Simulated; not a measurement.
# C₄H₆BFO₂: one molecule under many settings

How do the results and run time of C₄H₆BFO₂ respond when the settings are drawn wide?

Computed with an electronic-structure code, Gaussian basis. Level: the settings change from run to run.

### 1 The molecule

An earlier PBE0-D4 in a triple-zeta def2 set relaxation fixed the geometry.

SMILES `C[B-]1(F)OC=CC=[O+]1`, 14 atoms, charge 0, spin multiplicity 1.

Atoms are counted from 1 here; the program's logs count them from 0.

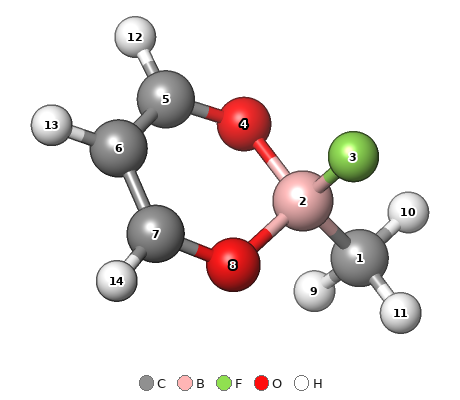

The geometry (carbon grey, boron pink, fluorine green, oxygen red, hydrogen white); atoms are numbered from 1 in the order of the file.

### 2 HSE06/cc-pVTZ

Options: a point charge of 0.50 e beside it, D4 dispersion.

Contents of in.yaml:

```yaml
crystal:
  periodic: [false, false, false]
  atoms:
    - {symbol: C, position_ang: [-0.232800, -1.852606, -1.182597]}
    - {symbol: B, position_ang: [0.447704, -0.710357, -0.331851]}
    - {symbol: F, position_ang: [1.798316, -0.822651, -0.100267]}
    - {symbol: O, position_ang: [0.252044, 0.661246, -1.008643]}
    - {symbol: C, position_ang: [0.135756, 1.720487, -0.320359]}
    - {symbol: C, position_ang: [-0.076673, 1.732971, 1.047589]}
    - {symbol: C, position_ang: [-0.303756, 0.510345, 1.656014]}
    - {symbol: O, position_ang: [-0.207933, -0.605272, 1.059801]}
    - {symbol: H, position_ang: [-1.304959, -1.690184, -1.321524]}
    - {symbol: H, position_ang: [0.226076, -1.917749, -2.172622]}
    - {symbol: H, position_ang: [-0.102394, -2.822392, -0.695291]}
    - {symbol: H, position_ang: [0.168432, 2.651536, -0.888568]}
    - {symbol: H, position_ang: [-0.184077, 2.658938, 1.590680]}
    - {symbol: H, position_ang: [-0.628736, 0.456489, 2.696336]}
basis:
  gaussian: {orbitals: cc-pVTZ, point_charges: [{charge: 0.50, position_ang: [5.539, 0.848, -0.707]}]}
hamiltonian: {xc: {name: HSE06}, dispersion: d4}
output: {forces: true}
```

Launch:

```bash
$ dft run in.yaml --threads 4 --pin off --events-out ev --progress --plain --max-ram 11315MiB
```

Log, cut to the lines that bear on the results:

```text
Functional definition: HSE06
  name "HSE06"
  cite "Heyd, Scuseria & Ernzerhof, J. Chem. Phys. 118, 8207 (2003) doi:10.1063/1.1564060"
  cite "Krukau, Vydrov, Izmaylov & Scuseria, J. Chem. Phys. 125, 224106 (2006) doi:10.1063/1.2404663"
  cite "Heyd & Scuseria, J. Chem. Phys. 120, 7274 (2004) doi:10.1063/1.1668634"
  cite "Ernzerhof & Perdew, J. Chem. Phys. 109, 3313 (1998) doi:10.1063/1.476928"
  cite "Perdew, Burke & Ernzerhof, Phys. Rev. Lett. 77, 3865 (1996) doi:10.1103/PhysRevLett.77.3865"
  parent pbe
[...]
  # The whole range is PBE's own exchange, as in plane waves. The composition of these papers is wPBEh.
[...]
1744 factors; their error is unknown
127 factors; integrals over basis functions are off by at most 2.9e-7 eV
[...]
mean field -11726.87642351 eV, -430.9547598018 hartree, gradient 5.7e-5 eV, S^2 0.000000; 0 other end points of the search recorded, 0 dependent functions left out
[...]
reference -11726.87646537 eV, -430.9547613400 hartree; 30, 30 occupied and 294, 294 virtual orbitals, 1744 factors
Total energy: -11727.13744551 eV, -430.9643521834 hartree
Atom 0 at    -0.232800    -1.852606    -1.182597 Å, force     0.043228     0.023047     0.023861 eV/Å
Atom 1 at     0.447704    -0.710357    -0.331851 Å, force    -0.321467     0.008147    -0.003100 eV/Å
Atom 2 at     1.798316    -0.822651    -0.100267 Å, force     0.252171     0.049052     0.014043 eV/Å
Atom 3 at     0.252044     0.661246    -1.008643 Å, force     0.094259    -0.147739    -0.078430 eV/Å
Atom 4 at     0.135756     1.720487    -0.320359 Å, force    -0.065404     0.131189     0.116853 eV/Å
Atom 5 at    -0.076673     1.732971     1.047589 Å, force     0.058599     0.080686    -0.049207 eV/Å
Atom 6 at    -0.303756     0.510345     1.656014 Å, force    -0.048181    -0.021047     0.089460 eV/Å
Atom 7 at    -0.207933    -0.605272     1.059801 Å, force     0.085779    -0.040899    -0.079103 eV/Å
Atom 8 at    -1.304959    -1.690184    -1.321524 Å, force     0.037780    -0.003751     0.003843 eV/Å
Atom 9 at     0.226076    -1.917749    -2.172622 Å, force    -0.020912    -0.010960     0.000350 eV/Å
Atom 10 at    -0.102394    -2.822392    -0.695291 Å, force    -0.011250     0.011865    -0.014234 eV/Å
Atom 11 at     0.168432     2.651536    -0.888568 Å, force    -0.020678    -0.008323     0.006618 eV/Å
Atom 12 at    -0.184077     2.658938     1.590680 Å, force    -0.017791    -0.013842    -0.009738 eV/Å
Atom 13 at    -0.628736     0.456489     2.696336 Å, force    -0.005232    -0.001208    -0.026208 eV/Å
Dipole moment:    -0.522159     0.770982     0.415874 e Å
```

Run time: 8.5 s. Hardware: 4 threads of Arm Neoverse V2, shared host; peak memory 1.3 GiB.

Largest force 0.322 eV/Å, dipole 4.90 D.

### 3 LC-wPBE/6-31G

This run has charge -1, multiplicity 2, atoms shaken by 0.08 Å.

Contents of in.yaml:

```yaml
crystal:
  periodic: [false, false, false]
  atoms:
    - {symbol: C, position_ang: [-0.297648, -1.854691, -1.302960]}
    - {symbol: B, position_ang: [0.512192, -0.663985, -0.325757]}
    - {symbol: F, position_ang: [1.808365, -0.655127, -0.108598]}
    - {symbol: O, position_ang: [0.212074, 0.644763, -0.950310]}
    - {symbol: C, position_ang: [0.031514, 1.692811, -0.286432]}
    - {symbol: C, position_ang: [-0.159382, 1.709141, 0.884671]}
    - {symbol: C, position_ang: [-0.352318, 0.520660, 1.531622]}
    - {symbol: O, position_ang: [-0.153773, -0.600974, 1.165134]}
    - {symbol: H, position_ang: [-1.421662, -1.707192, -1.298308]}
    - {symbol: H, position_ang: [0.108572, -1.858817, -2.155215]}
    - {symbol: H, position_ang: [-0.057314, -2.715794, -0.775390]}
    - {symbol: H, position_ang: [0.233779, 2.603004, -0.810027]}
    - {symbol: H, position_ang: [-0.207785, 2.627856, 1.577435]}
    - {symbol: H, position_ang: [-0.728987, 0.350683, 2.662321]}
basis:
  gaussian: {orbitals: 6-31G}
total_charge: -1
magnetization: {spin_polarized: true, initial_magnetization: 1}
hamiltonian: {xc: {name: LC-wPBE}}
output: {forces: true}
```

Launched as before.

Log, cut to the lines that bear on the results:

```text
Functional definition: LC-wPBE
  name "LC-wPBE"
  cite "Vydrov & Scuseria, J. Chem. Phys. 125, 234109 (2006) doi:10.1063/1.2409292"
  cite "Heyd & Scuseria, J. Chem. Phys. 120, 7274 (2004) doi:10.1063/1.1668634"
  cite "Ernzerhof & Perdew, J. Chem. Phys. 109, 3313 (1998) doi:10.1063/1.476928"
  cite "Perdew, Burke & Ernzerhof, Phys. Rev. Lett. 77, 3865 (1996) doi:10.1103/PhysRevLett.77.3865"
  parent pbe
[...]
1051 factors; integrals over basis functions are off by at most 2.3e-4 eV
460 factors; integrals over basis functions are off by at most 1.5e-5 eV
[...]
mean field -11721.27896041 eV, -430.7490568267 hartree, gradient 4.4e-5 eV, S^2 0.774592; 0 other end points of the search recorded, 0 dependent functions left out
[...]
reference -11721.27896041 eV, -430.7490568269 hartree; 31, 30 occupied and 53, 54 virtual orbitals, 1051 factors
[...]
Atom 4 at     0.031514     1.692811    -0.286432 Å, force     2.729307     6.369695   -11.799297 eV/Å
Atom 5 at    -0.159382     1.709141     0.884671 Å, force    -3.017558     2.987485    16.492033 eV/Å
Atom 6 at    -0.352318     0.520660     1.531622 Å, force    -3.530181     6.779806    10.075236 eV/Å
Atom 7 at    -0.153773    -0.600974     1.165134 Å, force     2.659966   -11.056158    -7.000898 eV/Å
Atom 8 at    -1.421662    -1.707192    -1.298308 Å, force     1.466087     0.042900    -0.094730 eV/Å
Atom 9 at     0.108572    -1.858817    -2.155215 Å, force     3.035985     0.012092    -7.476853 eV/Å
Atom 10 at    -0.057314    -2.715794    -0.775390 Å, force     0.137105    -2.405075     0.854640 eV/Å
Atom 11 at     0.233779     2.603004    -0.810027 Å, force    -0.003612     0.727735    -0.786482 eV/Å
Atom 12 at    -0.207785     2.627856     1.577435 Å, force    -0.089677    -1.363294    -1.611985 eV/Å
Atom 13 at    -0.728987     0.350683     2.662321 Å, force     0.630116     2.062802    -1.893031 eV/Å
Dipole moment:    -0.032015     0.202040    -0.021388 e Å
```

Wall time 2.7 s (4 threads of Arm Neoverse V2, shared host).

Largest force 17.030 eV/Å, ⟨S²⟩ 0.775.

### 4 r2SCAN50/6-31G*

This run has unrestricted orbitals, atoms shaken by 0.08 Å, density fitting with def2-universal-jkfit, D4 dispersion, relativity set to scalar, high accuracy.

Contents of in.yaml:

```yaml
crystal:
  periodic: [false, false, false]
  atoms:
    - {symbol: C, position_ang: [-0.118835, -1.893882, -1.248874]}
    - {symbol: B, position_ang: [0.457982, -0.742587, -0.449583]}
    - {symbol: F, position_ang: [1.680696, -0.791988, -0.013765]}
    - {symbol: O, position_ang: [0.243109, 0.653682, -0.995838]}
    - {symbol: C, position_ang: [0.219353, 1.897222, -0.406957]}
    - {symbol: C, position_ang: [0.105424, 1.630568, 1.051221]}
    - {symbol: C, position_ang: [-0.434589, 0.507529, 1.600187]}
    - {symbol: O, position_ang: [-0.233718, -0.667870, 0.985472]}
    - {symbol: H, position_ang: [-1.371145, -1.570732, -1.242322]}
    - {symbol: H, position_ang: [0.367162, -1.870553, -2.191258]}
    - {symbol: H, position_ang: [-0.150808, -2.758249, -0.805986]}
    - {symbol: H, position_ang: [0.209366, 2.554978, -0.743289]}
    - {symbol: H, position_ang: [-0.086304, 2.592892, 1.601224]}
    - {symbol: H, position_ang: [-0.722607, 0.481258, 2.734577]}
basis:
  gaussian: {orbitals: "6-31G*", fitting: {mean_field: def2-universal-jkfit}}
magnetization: {spin_polarized: true, initial_magnetization: 0}
hamiltonian: {xc: {name: r2SCAN50}, dispersion: d4, pseudopotentials: {relativity: scalar}}
accuracy: high
output: {forces: true}
```

Same command.

Log, cut to the lines that bear on the results:

```text
Functional definition: r2SCAN50
  name "r2SCAN50"
  cite "Bursch, Neugebauer, Ehlert & Grimme, J. Chem. Phys. 156, 134105 (2022) doi:10.1063/5.0086040"
  cite "Furness, Kaplan, Ning, Perdew & Sun, J. Phys. Chem. Lett. 11, 8208 (2020) doi:10.1021/acs.jpclett.0c02405"
  cite "Furness, Kaplan, Ning, Perdew & Sun, J. Phys. Chem. Lett. 11, 9248 (2020) doi:10.1021/acs.jpclett.0c03077"
  parent r2scan
[...]
714 factors; integrals over basis functions are off by at most 7.3e-2 eV
[...]
mean field -11725.59783036 eV, -430.9077723700 hartree, gradient 8.6e-8 eV, S^2 0.000000; 1 other end points of the search recorded, 0 dependent functions left out
[...]
reference -11725.59783103 eV, -430.9077723947 hartree; 30, 30 occupied and 102, 102 virtual orbitals, 714 factors
Total energy: -11725.70838432 eV, -430.9118351533 hartree
Relativity: scalar
[...]
Atom 4 at     0.219353     1.897222    -0.406957 Å, force     0.241167   -43.656643    22.258794 eV/Å
Atom 5 at     0.105424     1.630568     1.051221 Å, force    -1.433998     6.535089    -2.630988 eV/Å
Atom 6 at    -0.434589     0.507529     1.600187 Å, force     2.721411    -5.102444    -0.227558 eV/Å
Atom 7 at    -0.233718    -0.667870     0.985472 Å, force    -2.873893     3.377022     2.228554 eV/Å
Atom 8 at    -1.371145    -1.570732    -1.242322 Å, force     3.782811    -1.058911    -0.936601 eV/Å
Atom 9 at     0.367162    -1.870553    -2.191258 Å, force    -0.301489    -0.469670    -1.172075 eV/Å
Atom 10 at    -0.150808    -2.758249    -0.805986 Å, force     0.471337    -5.005075     2.494771 eV/Å
Atom 11 at     0.209366     2.554978    -0.743289 Å, force    -0.229587    33.682166   -18.363300 eV/Å
Atom 12 at    -0.086304     2.592892     1.601224 Å, force     0.512159    -1.325103    -0.207285 eV/Å
Atom 13 at    -0.722607     0.481258     2.734577 Å, force     0.121065    -0.058212    -2.757682 eV/Å
Dipole moment:    -0.354935     0.906900     0.250816 e Å
```

It took 18 s on 4 threads of Arm Neoverse V2, shared host.

Largest force 49.004 eV/Å, dipole 4.83 D, ⟨S²⟩ 0.000.

### 5 B2PLYP/def2-SVP

Options: charge +1, multiplicity 2, high accuracy.

Contents of in.yaml:

```yaml
crystal:
  periodic: [false, false, false]
  atoms:
    - {symbol: C, position_ang: [-0.232800, -1.852606, -1.182597]}
    - {symbol: B, position_ang: [0.447704, -0.710357, -0.331851]}
    - {symbol: F, position_ang: [1.798316, -0.822651, -0.100267]}
    - {symbol: O, position_ang: [0.252044, 0.661246, -1.008643]}
    - {symbol: C, position_ang: [0.135756, 1.720487, -0.320359]}
    - {symbol: C, position_ang: [-0.076673, 1.732971, 1.047589]}
    - {symbol: C, position_ang: [-0.303756, 0.510345, 1.656014]}
    - {symbol: O, position_ang: [-0.207933, -0.605272, 1.059801]}
    - {symbol: H, position_ang: [-1.304959, -1.690184, -1.321524]}
    - {symbol: H, position_ang: [0.226076, -1.917749, -2.172622]}
    - {symbol: H, position_ang: [-0.102394, -2.822392, -0.695291]}
    - {symbol: H, position_ang: [0.168432, 2.651536, -0.888568]}
    - {symbol: H, position_ang: [-0.184077, 2.658938, 1.590680]}
    - {symbol: H, position_ang: [-0.628736, 0.456489, 2.696336]}
basis:
  gaussian: {orbitals: def2-SVP}
total_charge: 1
magnetization: {spin_polarized: true, initial_magnetization: 1}
hamiltonian: {xc: {name: B2PLYP}}
accuracy: high
output: {forces: true}
```

Launched as before.

Log, cut to the lines that bear on the results:

```text
Functional definition: B2PLYP
  name "B2PLYP"
  cite "Grimme, J. Chem. Phys. 124, 034108 (2006) doi:10.1063/1.2148954"
  cite "Becke, Phys. Rev. A 38, 3098 (1988) doi:10.1103/PhysRevA.38.3098"
  cite "Lee, Yang & Parr, Phys. Rev. B 37, 785 (1988) doi:10.1103/PhysRevB.37.785"
[...]
3468 factors; integrals over basis functions are off by at most 7.7e-9 eV
[...]
mean field -11696.16480164 eV, -429.8261285151 hartree, gradient 6.5e-8 eV, S^2 0.815064; 1 other end points of the search recorded, 0 dependent functions left out
8 core orbitals not correlated: weight in the atoms' cores, before any rotation towards them, 1.000 or more for the frozen orbitals, at most 0.000 for the correlated occupied ones
reference -11696.16483030 eV, -429.8261295681 hartree; 22, 21 occupied and 112, 113 virtual orbitals, 3468 factors
second order -37.67671728 eV of doubles, -0.00000000 eV of singles
[...]
Atom 4 at     0.135756     1.720487    -0.320359 Å, force     0.135283     0.068697    -3.047263 eV/Å
Atom 5 at    -0.076673     1.732971     1.047589 Å, force     0.127426     0.881903     0.568338 eV/Å
Atom 6 at    -0.303756     0.510345     1.656014 Å, force    -0.838461    -2.613294     1.332954 eV/Å
Atom 7 at    -0.207933    -0.605272     1.059801 Å, force     0.424246     0.990172     0.377147 eV/Å
Atom 8 at    -1.304959    -1.690184    -1.321524 Å, force    -0.223062    -0.051940    -0.081399 eV/Å
Atom 9 at     0.226076    -1.917749    -2.172622 Å, force     0.238777     0.254569    -0.177651 eV/Å
Atom 10 at    -0.102394    -2.822392    -0.695291 Å, force     0.118083    -0.077863     0.365259 eV/Å
Atom 11 at     0.168432     2.651536    -0.888568 Å, force    -0.054301     0.238585    -0.140269 eV/Å
Atom 12 at    -0.184077     2.658938     1.590680 Å, force     0.124915     0.390500     0.266882 eV/Å
Atom 13 at    -0.628736     0.456489     2.696336 Å, force    -0.140078     0.002797     0.244796 eV/Å
Dipole moment:    -0.655643     1.282637     0.639562 e Å
```

It took 53 s on 4 threads of Arm Neoverse V2, shared host; peak memory 1.3 GiB.

Largest force 3.051 eV/Å, ⟨S²⟩ 0.815.

### 6 RPBE/def2-TZVP

This run has unrestricted orbitals, atoms shaken by 0.03 Å, high accuracy.

Contents of in.yaml:

```yaml
crystal:
  periodic: [false, false, false]
  atoms:
    - {symbol: C, position_ang: [-0.250643, -1.876778, -1.149993]}
    - {symbol: B, position_ang: [0.423488, -0.733892, -0.345551]}
    - {symbol: F, position_ang: [1.799843, -0.842768, -0.084440]}
    - {symbol: O, position_ang: [0.217189, 0.655667, -1.021756]}
    - {symbol: C, position_ang: [0.137631, 1.754550, -0.316492]}
    - {symbol: C, position_ang: [-0.113835, 1.772247, 1.049453]}
    - {symbol: C, position_ang: [-0.302914, 0.524356, 1.656899]}
    - {symbol: O, position_ang: [-0.252898, -0.595582, 1.085094]}
    - {symbol: H, position_ang: [-1.268764, -1.643266, -1.297870]}
    - {symbol: H, position_ang: [0.244350, -1.923127, -2.164207]}
    - {symbol: H, position_ang: [-0.108979, -2.835062, -0.721047]}
    - {symbol: H, position_ang: [0.108406, 2.651384, -0.940983]}
    - {symbol: H, position_ang: [-0.207337, 2.674577, 1.519148]}
    - {symbol: H, position_ang: [-0.638874, 0.434596, 2.701821]}
basis:
  gaussian: {orbitals: def2-TZVP}
magnetization: {spin_polarized: true, initial_magnetization: 0}
hamiltonian: {xc: {name: RPBE}}
accuracy: high
```

Launched as before.

Log:

```text
Functional definition: RPBE
  name "RPBE"
  cite "Hammer, Hansen & Nørskov, Phys. Rev. B 59, 7413 (1999) doi:10.1103/PhysRevB.59.7413"
  cite "Perdew, Burke & Ernzerhof, Phys. Rev. Lett. 77, 3865 (1996) doi:10.1103/PhysRevLett.77.3865"
  parameter kappa = 0.804
  parameter beta = 0.06672455060314922
  exchange = rpbe_x(kappa = kappa, mu = beta*pi^2/3)
  correlation = pbe_c(beta = beta)
5223 factors; integrals over basis functions are off by at most 3.3e-8 eV
mean field evaluation 1: about -11724.4189 eV, gradient 6.2e1 eV
mean field evaluation 2: about -11705.1421 eV, gradient 8.9e1 eV
mean field evaluation 4: about -11739.6808 eV, gradient 1.1e1 eV
mean field evaluation 8: about -11740.1189 eV, gradient 4.7e-1 eV
mean field evaluation 16: about -11740.1198 eV, gradient 3.0e-4 eV
mean field -11740.11979403 eV, -431.4414446915 hartree, gradient 7.3e-8 eV, S^2 0.000000; 0 other end points of the search recorded, 0 dependent functions left out
reference -11740.11979869 eV, -431.4414448628 hartree; 30, 30 occupied and 254, 254 virtual orbitals, 5223 factors
Total energy: -11740.11979869 eV, -431.4414448628 hartree
```

Wall time 28 s (4 threads of Arm Neoverse V2, shared host); peak memory 2.6 GiB.

⟨S²⟩ 0.000.

### 7 wB97M-V/def2-SVP

Contents of in.yaml:

```yaml
crystal:
  periodic: [false, false, false]
  atoms:
    - {symbol: C, position_ang: [-0.232800, -1.852606, -1.182597]}
    - {symbol: B, position_ang: [0.447704, -0.710357, -0.331851]}
    - {symbol: F, position_ang: [1.798316, -0.822651, -0.100267]}
    - {symbol: O, position_ang: [0.252044, 0.661246, -1.008643]}
    - {symbol: C, position_ang: [0.135756, 1.720487, -0.320359]}
    - {symbol: C, position_ang: [-0.076673, 1.732971, 1.047589]}
    - {symbol: C, position_ang: [-0.303756, 0.510345, 1.656014]}
    - {symbol: O, position_ang: [-0.207933, -0.605272, 1.059801]}
    - {symbol: H, position_ang: [-1.304959, -1.690184, -1.321524]}
    - {symbol: H, position_ang: [0.226076, -1.917749, -2.172622]}
    - {symbol: H, position_ang: [-0.102394, -2.822392, -0.695291]}
    - {symbol: H, position_ang: [0.168432, 2.651536, -0.888568]}
    - {symbol: H, position_ang: [-0.184077, 2.658938, 1.590680]}
    - {symbol: H, position_ang: [-0.628736, 0.456489, 2.696336]}
basis:
  gaussian: {orbitals: def2-SVP}
hamiltonian: {xc: {name: wB97M-V}}
output: {forces: true}
```

Launched as before.

Log, cut to the lines that bear on the results:

```text
Functional definition: wB97M-V
  name "wB97M-V"
  cite "Mardirossian & Head-Gordon, J. Chem. Phys. 144, 214110 (2016) doi:10.1063/1.4952647"
  cite "Becke, J. Chem. Phys. 107, 8554 (1997) doi:10.1063/1.475007"
  cite "Vydrov & Van Voorhis, J. Chem. Phys. 133, 244103 (2010) doi:10.1063/1.3521275"
  # Of w^i u^j: cxij and so on, Table III.
[...]
  gx(w, u) = 1 - cx + cx01*u + cx10*w
  gss(w, u) = css00 + css04*u^4 + css10*w + css20*w^2 + css43*w^4*u^3
  gos(w, u) = cos00 + cos10*w + (cos20 + cos21*u)*w^2 + (cos60 + cos61*u)*w^6
[...]
      + integral(e_c_pw_mod_opposite_spin*gos(b97_w_opposite, b97_u_opposite)) + vv10(b, c)
1419 factors; integrals over basis functions are off by at most 1.5e-3 eV
352 factors; integrals over basis functions are off by at most 8.4e-6 eV
[...]
Atom 4 at     0.135756     1.720487    -0.320359 Å, force     0.038134    -0.068714    -0.149461 eV/Å
Atom 5 at    -0.076673     1.732971     1.047589 Å, force     0.024503     0.143225     0.093189 eV/Å
Atom 6 at    -0.303756     0.510345     1.656014 Å, force     0.002309    -0.168358     0.013379 eV/Å
Atom 7 at    -0.207933    -0.605272     1.059801 Å, force    -0.049157    -0.099210    -0.050220 eV/Å
Atom 8 at    -1.304959    -1.690184    -1.321524 Å, force    -0.255944     0.047621    -0.027745 eV/Å
Atom 9 at     0.226076    -1.917749    -2.172622 Å, force     0.115829     0.000555    -0.231259 eV/Å
Atom 10 at    -0.102394    -2.822392    -0.695291 Å, force     0.035487    -0.220733     0.130121 eV/Å
Atom 11 at     0.168432     2.651536    -0.888568 Å, force     0.014974     0.254171    -0.151751 eV/Å
Atom 12 at    -0.184077     2.658938     1.590680 Å, force    -0.028419     0.269260     0.158545 eV/Å
Atom 13 at    -0.628736     0.456489     2.696336 Å, force    -0.082185    -0.012933     0.284463 eV/Å
Dipole moment:    -0.419526     0.793937     0.392835 e Å
```

Wall time 9 s (4 threads of Arm Neoverse V2, shared host).

Largest force 0.314 eV/Å, dipole 4.71 D.

### 8 r2SCANh/6-31++G**

Options: D4 dispersion, relativity set to scalar, high accuracy.

Changes to in.yaml since step 7:

```diff
@@ -18,4 +18,4 @@
 basis:
-  gaussian: {orbitals: def2-SVP}
-hamiltonian: {xc: {name: wB97M-V}}
-output: {forces: true}
+  gaussian: {orbitals: "6-31++G**"}
+hamiltonian: {xc: {name: r2SCANh}, dispersion: d4, pseudopotentials: {relativity: scalar}}
+accuracy: high
```

Launched as before.

Log, cut to the lines that bear on the results:

```text
Functional definition: r2SCANh
  name "r2SCANh"
  cite "Bursch, Neugebauer, Ehlert & Grimme, J. Chem. Phys. 156, 134105 (2022) doi:10.1063/5.0086040"
  cite "Furness, Kaplan, Ning, Perdew & Sun, J. Phys. Chem. Lett. 11, 8208 (2020) doi:10.1021/acs.jpclett.0c02405"
  cite "Furness, Kaplan, Ning, Perdew & Sun, J. Phys. Chem. Lett. 11, 9248 (2020) doi:10.1021/acs.jpclett.0c03077"
  parent r2scan
[...]
4065 factors; integrals over basis functions are off by at most 3.5e-9 eV
[...]
mean field -11736.38603402 eV, -431.3042315419 hartree, gradient 2.4e-8 eV, S^2 0.000000; 0 other end points of the search recorded, 0 dependent functions left out
reference -11736.38603658 eV, -431.3042316361 hartree; 30, 30 occupied and 158, 158 virtual orbitals, 4065 factors
Total energy: -11736.47707188 eV, -431.3075771218 hartree
Relativity: scalar
```

Run time: 18 s. Hardware: 4 threads of Arm Neoverse V2, shared host; peak memory 1.4 GiB.

(Continued in part 2 of 2.)
